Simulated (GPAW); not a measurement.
# The L₃ edge of Ag

Silver (Ag) in the cubic space group Fm3̄m, a = 4.085 Å. The nearest neighbours of the Ag atom in question are 12 Ag at 2.89 Å. GPAW gave the spectrum, with PBE and dipole transitions into the empty bands. One of the 16 atoms of the repeated cell carries a core hole, and the excited electron sits in the lowest empty state. The lines are broadened by a Gaussian of 2.4 eV full width that widens to 3.5 eV at 25 eV.

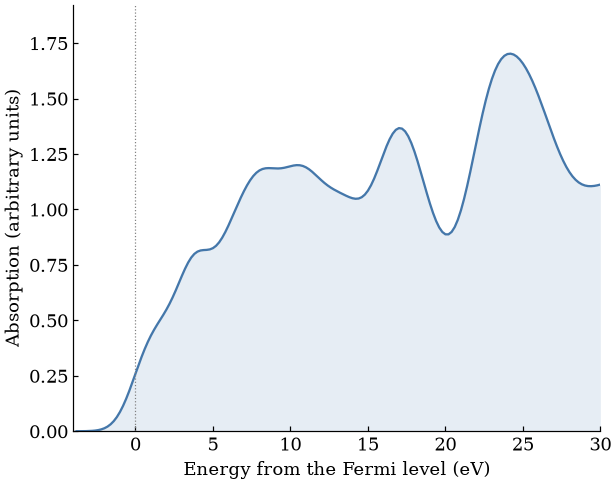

An L₃ edge shows transitions from the 2p level into empty d and, weakly, s states on the absorbing atom. The strongest maximum lies 24.2 eV above the Fermi level, with others at 10.5 eV and 17.1 eV. Half of the greatest height is reached at 5.4 eV. The L₂ edge, which follows at higher energy, isn't included. With holes 7.1 Å apart the shape may not be converged with the size of the cell.

Values given without a source come from calculations.

Run times and hardware (GPAW, PBE, Ag, cutoff 430 eV), all on 4 MPI ranks of Arm Neoverse V2, shared host:

| run | atoms | k-mesh | spectrum's k-mesh | empty bands | core hole | wall time |
| --- | --- | --- | --- | --- | --- | --- |
| SCF | 1 | 10×10×10 | – | – | – | 4.3 s |
| core-level spectrum | 16 | 4×4×4 | 5×5×5 | 165 | XCH | 4.2 min |
